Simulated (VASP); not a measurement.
# Nb: density of states

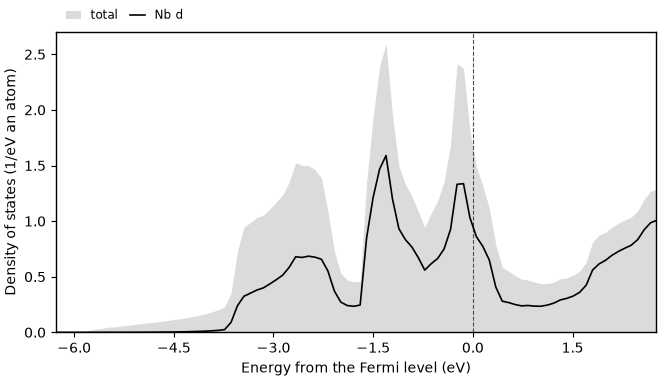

Nb, cubic, space group Im3̄m (No. 229), with a = 3.309 Å. Calculated in VASP with the PBE functional (17 × 17 × 17 k-points). The cell was relaxed with PBE. Zero is the Fermi level.

The density of states at the Fermi level is 1.6 per eV and atom; within 0.3 eV of it the states are mostly Nb d (about 55 %). From about −5.8 eV up to zero the filled states follow one another without a break and hold 5 electrons an atom; taken together they are mainly Nb d (about 50 %). The run's other 8 electrons an atom lie deeper. Shares are parts of the total, and like the curves by orbital they count only what lies inside spheres round the atoms.

Measured cost: 15 s on 2 MPI ranks of AMD EPYC 7R13 (Zen 3), shared host (VASP, SCF and DOS, PBE, Nb, 1 atom, k-mesh 17×17×17, cutoff 400 eV).
